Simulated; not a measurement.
# ε₂ of ReS₂ by LDA, r²SCAN and PBEsol

ReS₂, triclinic, space group P1̄ (No. 2), a = 6.400 Å, b = 6.503 Å, c = 13.267 Å, α = 76.9°, β = 89.4° and γ = 61.1°. The same cell was run with LDA, r²SCAN and PBEsol on 4 × 4 × 2 k-points, from independent transitions between the bands. The plot shows ε₂ for a field along y.

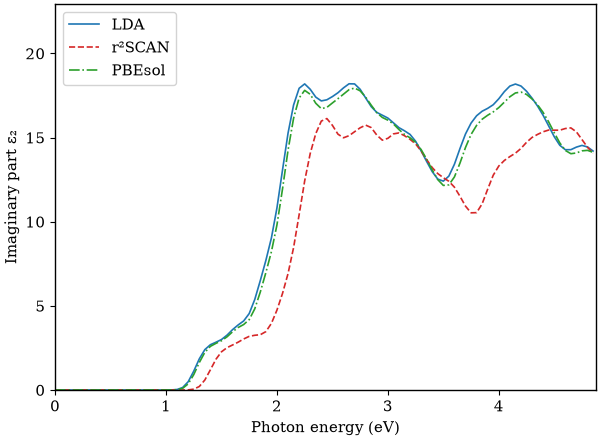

```
functional  smallest vertical gap (eV)  ε∞, field along y
       LDA                        1.26              15.50
    r²SCAN                        1.38              13.69
    PBEsol                        1.27              15.25
```

r²SCAN opens the widest vertical gap, 1.38 eV, 0.12 eV more than LDA, and has the lowest ε∞. Small bumps can be left over from the k-mesh. Local fields are left out. These functionals as a rule give too small a gap, while the missing spin–orbit coupling, sizeable for Re, as a rule widens it.

Values given without a source come from calculations.

Wall times of the underlying runs (SCF and optical response, ReS2, 24 atoms, k-mesh 4×4×2, dense mesh 4×4×2), all on 8 threads of Arm Neoverse V1, shared host:

| level | cutoff | wall time |
| --- | --- | --- |
| PBEsol | 420 eV | 10 min |
| r2SCAN | 500 eV | 14 min |
| LDA | 420 eV | 9.9 min |
